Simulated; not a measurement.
Geometry relaxation, with input and output: Cu₁₂S (part 1 of 2)

The run: geometry relaxation of Cu₁₂S (slab, 13 atoms in the cell). Method and program: DFT PBE, scalar-relativistic, plane waves, PAW, PAW set soft_1, no spin polarisation.

The structure derives from an entry of the Crystallography Open Database. The input holds or restrains some coordinates. Forces given for the steps count only the free coordinates.

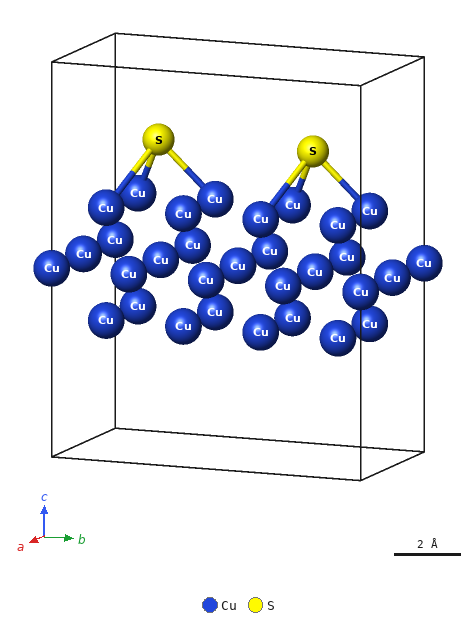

Fig. 1: The starting structure (ball-and-stick view of the 1 × 2 repeat of the cell, with the vacuum cut short, seen slightly off an axis). An atom can appear more than once, as a periodic image.

## Input file
```yaml
crystal:
  lattice:
    - [5.1319544654, 0.0, 0.0]
    - [0.0, 5.1319544654, 0.0]
    - [0.0, 0.0, 19.027931415]
  atoms:
    - { symbol: Cu, position: [0.25, 0.25, 0.2102172807] }
    - { symbol: Cu, position: [0.25, 0.75, 0.2102172807] }
    - { symbol: Cu, position: [0.75, 0.25, 0.2102172807] }
    - { symbol: Cu, position: [0.75, 0.75, 0.2102172807] }
    - { symbol: Cu, position: [0.0, 0.0, 0.3029241254] }
    - { symbol: Cu, position: [0.0, 0.5, 0.3029241254] }
    - { symbol: Cu, position: [0.5, 0.0, 0.3029241254] }
    - { symbol: Cu, position: [0.5, 0.5, 0.3029241254] }
    - { symbol: Cu, position: [0.25, 0.25, 0.3956253179] }
    - { symbol: Cu, position: [0.25, 0.75, 0.3956253179] }
    - { symbol: Cu, position: [0.75, 0.25, 0.3956253179] }
    - { symbol: Cu, position: [0.75, 0.75, 0.3956253179] }
    - { symbol: S, position: [0.3333333333, 0.4166666667, 0.4910456284] }
basis:
  ecutwfc: 420
kpoints:
  mp_grid: { grid: [5, 5, 1] }
hamiltonian:
  xc: pbe
  pseudopotentials: { kind: paw, paw: { folder: soft_1 } }
scf:
  occupations: { method: gaussian, width: 0.1 }
output:
  forces: true
  eigenvalues: true
relax:
  adjacent_minimum: "off"
  f_tol: 0.025
  max_steps: 16
  constraints:
    - { sites: [0, 1, 2, 3, 4, 5, 6, 7, 8, 9, 10, 11] }
    - { sites: [12], fix: xy }
efield:
  axis: 3
  dipole_correction: true
  ramp_width: 0.04
```

Launched with:
```bash
dft run input.yaml --threads 8 --pin off --max-ram 22528MiB --backend cpu --events-out ev --progress --plain --runs-dir out
```

## Output
```
Engine: dft, aarch64-unknown-linux-gnu
Pseudopotentials: kind: paw
Pseudopotential: Cu, paw, valence charge 19, recommended cutoff 420 eV (normal), [file]
Pseudopotential: S, paw, valence charge 6, recommended cutoff 420 eV (normal), [file]
Functional definition: PBE
  parameter kappa = 0.804
  parameter beta = 0.06672455060314922
  exchange = pbe_x(kappa = kappa, mu = beta*pi^2/3)
  correlation = pbe_c(beta = beta)
Crystal: 13 atoms, lattice volume = 501.138 Å³
Basis set: ecut = 420 eV, 9751 PW (Γ), exchange–correlation on 72×72×256 points (8 copies of the dense FFT grid, shifted against one another)
Bands: 141, of which v1, the nominal top of the filled ones, is band 117 counted from 1 (116 counted from 0)
Symmetry: 1 space group operations
Space group: P1 (ITA 1), of the structure as read, at distance tolerance 7.9e-5 Å
k-points: 13 of 25 (time reversal used)
Non-local potential: Cu, projectors of the file, l = 0: 3, l = 1: 2, l = 2: 3, l = 3: 1
Non-local potential: S, projectors of the file, l = 0: 2, l = 1: 2, l = 2: 1
PAW form: soft (Blöchl's): semilocal exchange-correlation on the pseudo side does not see the compensation charge
PAW one-centre angular grid: Cu, 590 points (default); XC on 64 Gauss nodes
PAW one-centre angular grid: S, 110 points (default); XC on 64 Gauss nodes
Initial density: superposition of atomic densities (neutral atoms: chi_scale 0, normalization atom)
Initial wavefunctions: pseudopotential atomic-orbital guess
Functional: x = pbe(κ = 0.804, μ = 0.2195149727645171), c = pbe(β = 0.06672455060314922)
SCF iter   1: F=—  HF=-80410.509104 eV  |F-HF|=—  |Δ(HF+E_count)|=         —  Δρ=1.37e-1  dr2=6.38e1  ethr=3.10e-3  p=-0.000 e·Å  D=-2.57e-5 V/Å  ΔV_dip=0.00 eV  dr2_dipole=1.48e0  V_vac-E_F(+/−)=4.51/4.50 eV  ⟨swp⟩=8.9  Hψ=8489  notcnv=0  defer=75
efield: sawtooth ramp at fractional position 0.8306 (placed from the atoms, in the widest stretch of the axis that holds none; the zero of the levels goes with the place), width 0.0400; the density the first Hamiltonian is built on has a dipole p = -0.000 e·Å; the dipole correction subtracts the counter field D = -2.57e-5 V/Å, which shifts the + side's vacuum level by +0.00 eV against the − side's; the planar-averaged density in the ramp window peaks in size at 5.2e-5 e/Å³
preconditioner: auto → LDOS  [metal: Δε(μ)=0.040 eV  Ē_g=7.083 eV  σ=0.100 eV  W_gap=0.22  n_scr=110 (ndim 8)  ℏωp=19.5 eV  f_vac=0.615  D(μ)=7.70/eV (n_scr^D=38)  β→1.0]
SCF iter   2: F=—  HF=-80453.520890 eV  |F-HF|=—  |Δ(HF+E_count)|=    4.30e1  Δρ=2.37e-1  dr2=1.71e2  ethr=3.10e-3  p=-0.029 e·Å  D=-1.04e-2 V/Å  ΔV_dip=0.20 eV  dr2_dipole=1.15e0  V_vac-E_F(+/−)=3.28/3.08 eV  ⟨swp⟩=4.0  Hψ=5613  notcnv=0  defer=224  recentre
SCF iter   3: F=—  HF=-80400.779428 eV  |F-HF|=—  |Δ(HF+E_count)|=    5.27e1  Δρ=3.83e-2  dr2=5.01e0  ethr=3.10e-3  p=-0.118 e·Å  D=-4.28e-2 V/Å  ΔV_dip=0.81 eV  dr2_dipole=5.16e-2  V_vac-E_F(+/−)=5.55/4.73 eV  ⟨swp⟩=4.0  Hψ=4788  notcnv=0  defer=227
SCF iter   4: F=—  HF=-80399.981412 eV  |F-HF|=—  |Δ(HF+E_count)|=   7.98e-1  Δρ=1.26e-2  dr2=5.18e-1  ethr=2.14e-3  p=-0.153 e·Å  D=-5.53e-2 V/Å  ΔV_dip=1.05 eV  dr2_dipole=9.89e-3  V_vac-E_F(+/−)=5.61/4.56 eV  ⟨swp⟩=2.2  Hψ=3047  notcnv=0  defer=220
SCF iter   5: F=—  HF=-80399.901503 eV  |F-HF|=—  |Δ(HF+E_count)|=   7.99e-2  Δρ=3.76e-3  dr2=7.90e-2  ethr=2.21e-4  p=-0.159 e·Å  D=-5.75e-2 V/Å  ΔV_dip=1.10 eV  dr2_dipole=7.23e-3  V_vac-E_F(+/−)=5.70/4.61 eV  ⟨swp⟩=2.0  Hψ=3059  notcnv=0  defer=220
SCF iter   6: F=—  HF=-80399.920804 eV  |F-HF|=—  |Δ(HF+E_count)|=   1.93e-2  Δρ=2.31e-3  dr2=2.88e-2  ethr=3.38e-5  p=-0.167 e·Å  D=-6.03e-2 V/Å  ΔV_dip=1.15 eV  dr2_dipole=1.16e-3  V_vac-E_F(+/−)=5.73/4.58 eV  ⟨swp⟩=2.0  Hψ=2515  notcnv=0  defer=220
SCF iter   7: F=—  HF=-80399.921909 eV  |F-HF|=—  |Δ(HF+E_count)|=   1.11e-3  Δρ=9.49e-4  dr2=6.95e-3  ethr=1.23e-5  p=-0.171 e·Å  D=-6.17e-2 V/Å  ΔV_dip=1.17 eV  dr2_dipole=5.09e-5  V_vac-E_F(+/−)=5.75/4.58 eV  ⟨swp⟩=2.0  Hψ=2441  notcnv=0  defer=220
SCF iter   8: F=—  HF=-80399.921932 eV  |F-HF|=—  |Δ(HF+E_count)|=   2.28e-5  Δρ=3.05e-4  dr2=1.20e-3  ethr=2.97e-6  p=-0.174 e·Å  D=-6.28e-2 V/Å  ΔV_dip=1.19 eV  dr2_dipole=5.65e-5  V_vac-E_F(+/−)=5.77/4.57 eV  ⟨swp⟩=2.0  Hψ=2428  notcnv=0  defer=220
SCF iter   9: F=—  HF=-80399.922087 eV  |F-HF|=—  |Δ(HF+E_count)|=   1.55e-4  Δρ=3.08e-4  dr2=5.15e-4  ethr=5.11e-7  p=-0.175 e·Å  D=-6.32e-2 V/Å  ΔV_dip=1.20 eV  dr2_dipole=6.64e-5  V_vac-E_F(+/−)=5.77/4.57 eV  ⟨swp⟩=2.0  Hψ=2519  notcnv=0  defer=220
SCF iter  10: F=—  HF=-80399.922075 eV  |F-HF|=—  |Δ(HF+E_count)|=   1.25e-5  Δρ=9.68e-5  dr2=1.68e-4  ethr=2.20e-7  p=-0.175 e·Å  D=-6.33e-2 V/Å  ΔV_dip=1.21 eV  dr2_dipole=4.89e-5  V_vac-E_F(+/−)=5.77/4.57 eV  ⟨swp⟩=2.0  Hψ=2267  notcnv=0  defer=220
SCF iter  11: F=—  HF=-80399.922131 eV  |F-HF|=—  |Δ(HF+E_count)|=   5.60e-5  Δρ=1.08e-4  dr2=5.81e-5  ethr=7.16e-8  p=-0.176 e·Å  D=-6.34e-2 V/Å  ΔV_dip=1.21 eV  dr2_dipole=6.34e-6  V_vac-E_F(+/−)=5.77/4.57 eV  ⟨swp⟩=2.1  Hψ=2465  notcnv=0  defer=220
SCF iter  12: F=-80399.922125 eV  HF=-80399.922126 eV  |F-HF|=4.00e-7  |Δ(HF+E_count)|=   4.95e-6  Δρ=3.09e-5  dr2=4.58e-6  ethr=6.68e-9  p=-0.176 e·Å  D=-6.34e-2 V/Å  ΔV_dip=1.21 eV  dr2_dipole=7.34e-7  V_vac-E_F(+/−)=5.77/4.56 eV  ⟨swp⟩=15.5  Hψ=10666  notcnv=0
WARN: efield: at this solve's end the planar-averaged density reaches 5.28e-5 e/Å³ inside the ramp window [0.7781, 0.9232] (bound 1e-5 e/Å³), and -4.98e-5 e/Å³ on another of its planes; by the running means of the window's planes the mean density over a ramp is at most 1.15e-5 e/Å³, which is held to the bound (the quickstart, § The vacuum guard, A window that rings); the window's nearer edge stands 5.46 Å from this solve's nearest atom along the axis. Its work functions, free energy, forces, stress, dipole, levels and responses can be off, and this figure does not tell by how much. A short vacuum, a low `basis.ecutwfc` or `basis.ecutrho_ratio` and negative occupations (`scf.occupations.method`) can put density there. See the manual's quickstart, § The vacuum guard
SCF 1 converged in 12 iterations: F = -80399.922125 eV  dr2 = 4.58e-6
  greatest PAW one-centre occupation: 1.000 electrons in one spin orbital (limit 2), on the Cu atom at site 11 (counted from 0), in its partial waves of l = 0
relax step   1: F+E_penalty+E_count = -80399.92212539 eV  Δ(F+E_penalty+E_count) = +0.000e0 eV  max|allowed force component| = 1.581e-1 eV/Å  Δτ_max = 0.0000 Å  (12 SCF iters, dr2 threshold 1.56e-5 eV, accepted)
Initial density: handed on by an earlier stage of this run
Initial wavefunctions: those handed on with the density
iter 1 solved again at ethr=2.98e-7 eV; its pass at ethr=3.10e-3 eV (dr2=6.97e-4 eV) is discarded
SCF iter   1: F=—  HF=-80399.922925 eV  |F-HF|=—  |Δ(HF+E_count)|=         —  Δρ=2.37e-4  dr2=7.00e-4  ethr=2.98e-7  p=-0.176 e·Å  D=-6.34e-2 V/Å  ΔV_dip=1.21 eV  dr2_dipole=2.45e-4  V_vac-E_F(+/−)=5.77/4.56 eV  ⟨swp⟩=2.2  Hψ=5250  notcnv=0  defer=39
efield: sawtooth ramp at fractional position 0.8306 (handed on by an earlier solve), width 0.0400; the density the first Hamiltonian is built on has a dipole p = -0.176 e·Å; the dipole correction subtracts the counter field D = -6.34e-2 V/Å, which shifts the + side's vacuum level by +1.21 eV against the − side's; the planar-averaged density in the ramp window peaks in size at 5.3e-5 e/Å³
preconditioner: auto → LDOS  [metal: Δε(μ)=0.012 eV  Ē_g=7.966 eV  σ=0.100 eV  W_gap=0.07  n_scr=110 (ndim 8)  ℏωp=19.5 eV  f_vac=0.618  D(μ)=10.35/eV (n_scr^D=66)  β→1.0]
SCF iter   2: F=—  HF=-80399.923006 eV  |F-HF|=—  |Δ(HF+E_count)|=   8.13e-5  Δρ=1.37e-4  dr2=2.14e-4  ethr=2.98e-7  p=-0.174 e·Å  D=-6.30e-2 V/Å  ΔV_dip=1.20 eV  dr2_dipole=5.88e-5  V_vac-E_F(+/−)=5.76/4.56 eV  ⟨swp⟩=2.0  Hψ=2976  notcnv=0  defer=39
SCF iter   3: F=—  HF=-80399.923026 eV  |F-HF|=—  |Δ(HF+E_count)|=   1.99e-5  Δρ=2.28e-4  dr2=2.20e-4  ethr=9.15e-8  p=-0.174 e·Å  D=-6.29e-2 V/Å  ΔV_dip=1.20 eV  dr2_dipole=3.37e-5  V_vac-E_F(+/−)=5.76/4.56 eV  ⟨swp⟩=2.0  Hψ=3136  notcnv=0  defer=39
SCF iter   4: F=—  HF=-80399.922996 eV  |F-HF|=—  |Δ(HF+E_count)|=   3.03e-5  Δρ=8.46e-5  dr2=3.07e-5  ethr=9.15e-8  p=-0.174 e·Å  D=-6.27e-2 V/Å  ΔV_dip=1.19 eV  dr2_dipole=5.11e-6  V_vac-E_F(+/−)=5.76/4.57 eV  ⟨swp⟩=2.0  Hψ=3132  notcnv=0  defer=39
SCF iter   5: F=—  HF=-80399.922995 eV  |F-HF|=—  |Δ(HF+E_count)|=   6.89e-7  Δρ=4.18e-5  dr2=5.43e-6  ethr=1.31e-8  p=-0.174 e·Å  D=-6.27e-2 V/Å  ΔV_dip=1.19 eV  dr2_dipole=2.79e-7  V_vac-E_F(+/−)=5.76/4.57 eV  ⟨swp⟩=3.0  Hψ=2938  notcnv=0  defer=39
SCF iter   6: F=-80399.922996 eV  HF=-80399.922996 eV  |F-HF|=1.42e-7  |Δ(HF+E_count)|=   1.28e-6  Δρ=1.27e-5  dr2=9.15e-7  ethr=6.68e-10  p=-0.174 e·Å  D=-6.27e-2 V/Å  ΔV_dip=1.19 eV  dr2_dipole=1.81e-7  V_vac-E_F(+/−)=5.76/4.57 eV  ⟨swp⟩=9.5  Hψ=9228  notcnv=0
WARN: efield: at this solve's end the planar-averaged density reaches 5.28e-5 e/Å³ inside the ramp window [0.7781, 0.9232] (bound 1e-5 e/Å³), and -4.98e-5 e/Å³ on another of its planes; by the running means of the window's planes the mean density over a ramp is at most 1.15e-5 e/Å³, which is held to the bound (the quickstart, § The vacuum guard, A window that rings); the window's nearer edge stands 5.46 Å from this solve's nearest atom along the axis. Its work functions, free energy, forces, stress, dipole, levels and responses can be off, and this figure does not tell by how much. A short vacuum, a low `basis.ecutwfc` or `basis.ecutrho_ratio` and negative occupations (`scf.occupations.method`) can put density there. See the manual's quickstart, § The vacuum guard
SCF 2 converged in 6 iterations: F = -80399.922996 eV  dr2 = 9.15e-7
relax step   2: F+E_penalty+E_count = -80399.92299615 eV  Δ(F+E_penalty+E_count) = -8.708e-4 eV  max|allowed force component| = 3.778e-2 eV/Å  Δτ_max = 0.0088 Å  (6 SCF iters, dr2 threshold 1.56e-6 eV, accepted)
SCF iter   1: F=—  HF=-80399.923036 eV  |F-HF|=—  |Δ(HF+E_count)|=         —  Δρ=7.35e-5  dr2=7.26e-5  ethr=3.00e-7  p=-0.174 e·Å  D=-6.27e-2 V/Å  ΔV_dip=1.19 eV  dr2_dipole=2.61e-5  V_vac-E_F(+/−)=5.76/4.56 eV  ⟨swp⟩=2.8  Hψ=3195  notcnv=0
efield: sawtooth ramp at fractional position 0.8306 (handed on by an earlier solve), width 0.0400; the density the first Hamiltonian is built on has a dipole p = -0.174 e·Å; the dipole correction subtracts the counter field D = -6.27e-2 V/Å, which shifts the + side's vacuum level by +1.19 eV against the − side's; the planar-averaged density in the ramp window peaks in size at 5.3e-5 e/Å³
preconditioner: auto → LDOS  [metal: Δε(μ)=0.012 eV  Ē_g=7.966 eV  σ=0.100 eV  W_gap=0.07  n_scr=110 (ndim 8)  ℏωp=19.5 eV  f_vac=0.618  D(μ)=10.36/eV (n_scr^D=66)  β→1.0]
SCF iter   2: F=—  HF=-80399.923048 eV  |F-HF|=—  |Δ(HF+E_count)|=   1.20e-5  Δρ=4.75e-5  dr2=2.14e-5  ethr=3.10e-8  p=-0.173 e·Å  D=-6.25e-2 V/Å  ΔV_dip=1.19 eV  dr2_dipole=5.73e-6  V_vac-E_F(+/−)=5.75/4.57 eV  ⟨swp⟩=2.2  Hψ=3027  notcnv=0
SCF iter   3: F=—  HF=-80399.923052 eV  |F-HF|=—  |Δ(HF+E_count)|=   3.85e-6  Δρ=9.20e-5  dr2=3.39e-5  ethr=9.15e-9  p=-0.173 e·Å  D=-6.25e-2 V/Å  ΔV_dip=1.19 eV  dr2_dipole=4.31e-6  V_vac-E_F(+/−)=5.75/4.57 eV  ⟨swp⟩=3.0  Hψ=3160  notcnv=0
SCF iter   4: F=—  HF=-80399.923048 eV  |F-HF|=—  |Δ(HF+E_count)|=   4.41e-6  Δρ=2.58e-5  dr2=3.21e-6  ethr=9.15e-9  p=-0.173 e·Å  D=-6.24e-2 V/Å  ΔV_dip=1.19 eV  dr2_dipole=7.24e-7  V_vac-E_F(+/−)=5.75/4.57 eV  ⟨swp⟩=2.0  Hψ=2848  notcnv=0
SCF iter   5: F=—  HF=-80399.923048 eV  |F-HF|=—  |Δ(HF+E_count)|=   2.56e-7  Δρ=1.42e-5  dr2=6.59e-7  ethr=1.37e-9  p=-0.173 e·Å  D=-6.24e-2 V/Å  ΔV_dip=1.19 eV  dr2_dipole=4.70e-8  V_vac-E_F(+/−)=5.75/4.57 eV  ⟨swp⟩=3.0  Hψ=2623  notcnv=0
SCF iter   6: F=-80399.923048 eV  HF=-80399.923048 eV  |F-HF|=5.98e-8  |Δ(HF+E_count)|=   1.38e-7  Δρ=3.92e-6  dr2=7.92e-8  ethr=4.27e-11  p=-0.173 e·Å  D=-6.24e-2 V/Å  ΔV_dip=1.19 eV  dr2_dipole=1.07e-8  V_vac-E_F(+/−)=5.75/4.57 eV  ⟨swp⟩=8.2  Hψ=8561  notcnv=0
WARN: efield: at this solve's end the planar-averaged density reaches 5.28e-5 e/Å³ inside the ramp window [0.7781, 0.9232] (bound 1e-5 e/Å³), and -4.98e-5 e/Å³ on another of its planes; by the running means of the window's planes the mean density over a ramp is at most 1.15e-5 e/Å³, which is held to the bound (the quickstart, § The vacuum guard, A window that rings); the window's nearer edge stands 5.46 Å from this solve's nearest atom along the axis. Its work functions, free energy, forces, stress, dipole, levels and responses can be off, and this figure does not tell by how much. A short vacuum, a low `basis.ecutwfc` or `basis.ecutrho_ratio` and negative occupations (`scf.occupations.method`) can put density there. See the manual's quickstart, § The vacuum guard
SCF 3 converged in 6 iterations: F = -80399.923048 eV  dr2 = 7.92e-8
relax step   3: F+E_penalty+E_count = -80399.92304811 eV  Δ(F+E_penalty+E_count) = -5.196e-5 eV  max|allowed force component| = 1.176e-3 eV/Å  Δτ_max = 0.0028 Å  (6 SCF iters, accepted)
```

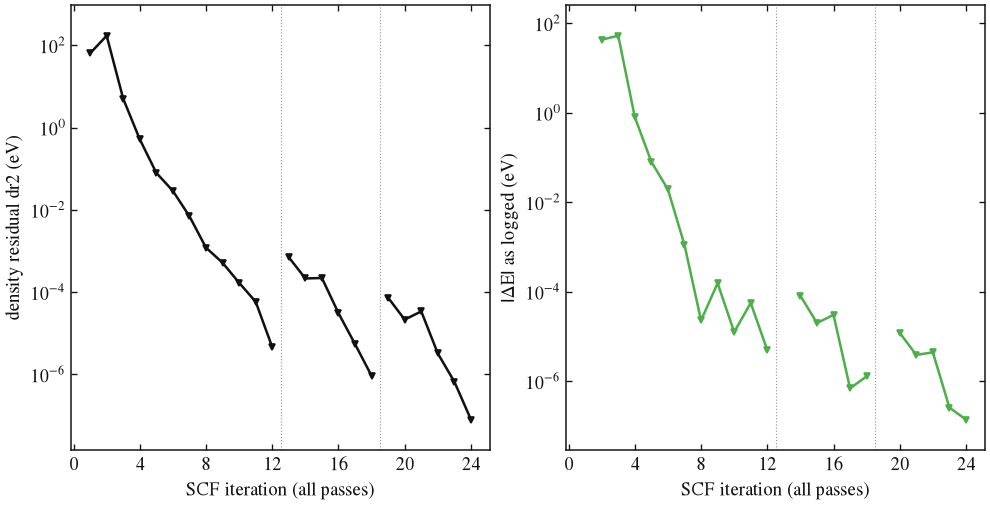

Fig. 2: Convergence of the self-consistent field: density residual dr2 and size of the energy change against the SCF iteration. The dotted lines part the SCF passes of the relaxation: geometry steps, rejected trials and re-solves on a re-selected basis. The passes take 12, 6 and 6 iterations.

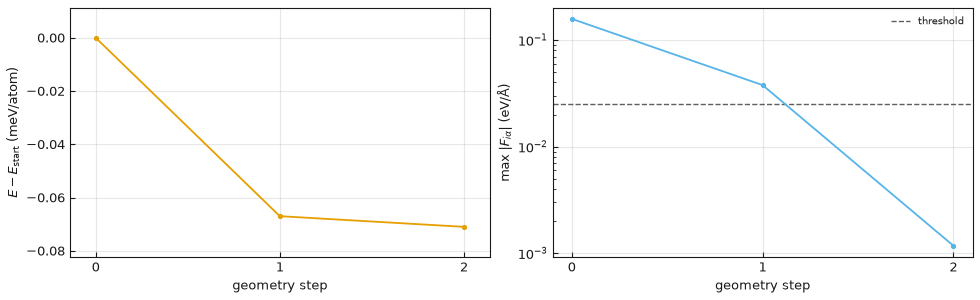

Fig. 3: Progress of the restrained relaxation, step by step (the first geometry is step 0 here and step 1 in the log). The atom that moves furthest is S13 (0.012 Å). Cu stays in place. The cell stays as it was. Among the contacts that change: Cu9–S13 2.052 → 2.042 Å, Cu10–S13 2.531 → 2.523 Å, Cu11–S13 2.933 → 2.925 Å. After 2 geometry steps the energy has fallen by 0.1 meV per atom. Largest force component: 0.16 eV/Å at the start, 0.0012 eV/Å at the end. (Atoms are counted from 1 in the order of the input.)

```
SCF converged after 6 iterations
Free energy (F): -80399.923048 eV
Harris-Foulkes:  -80399.923048 eV  (|F-HF|=5.98e-8)
Internal energy: -80399.871212 eV  (E = F + TS)
E sigma→0 (E₀):  -80399.897130 eV
Entropy (-TS):   -0.051836 eV (-3.987 meV/atom)
Fermi energy:    1.384411 eV
Dipole field:    D = -0.062312 V/Å  (p = -0.172571 e·Å, saw-weighted, corrected)
Work function:   Φ+ = 5.7522 eV   Φ− = 4.5666 eV
Levels:          The Fermi level and band energies are counted from a zero that moves with the ramp; work functions are not
Vacuum region:   at the solve's end the planar-averaged density reaches 5.28e-5 e/Å³ inside the ramp window [0.7781, 0.9232] (bound 1e-5 e/Å³), and -4.98e-5 e/Å³ on another of its planes; by the running means of the window's planes the mean density over a ramp is at most 1.15e-5 e/Å³, which is held to the bound (the quickstart, § The vacuum guard, A window that rings)
--- Per-component energies (eV) ---
  E_band       = -7791.479625
  E_kinetic    = 3235.852715
  E_local      = -362978.691377  (includes V_loc(G=0)·N_el)
  E_nonlocal   = 10745.753385
  E_hartree    = 175652.572895
  E_xc         = -904.599692
  E_vxc        = -1134.917919  (∫ρ·V_xc dr)
  E_paw        = -22413.391327  (= ΣΔE_a)
  E_vpaw       = -8952.711916  (= ΣTr[D̂ρ^β])
  E_aug_tail   = 0.011645  (compensation charges beyond the density's cutoff)
  E_efield     = 0.005377  (sawtooth field / dipole correction)
  E_vefield    = -11.892064  (∫n·V_field dr)
  E_ewald      = 116262.615167
  E_smearing   = -0.051836  (= −TS)
  E_closure    = -0.000000  (closes the sum)
  Σ components = -80399.923048   (vs F -80399.923048, Δ=0.00e0)
```

Run time: the PBE relaxation behind this (13 atoms in its input) needed 86 s of wall time on 8 threads of Arm Neoverse N1, with a peak memory of 2.9 GiB. The host was shared, so the time is rough. The program was a development build.
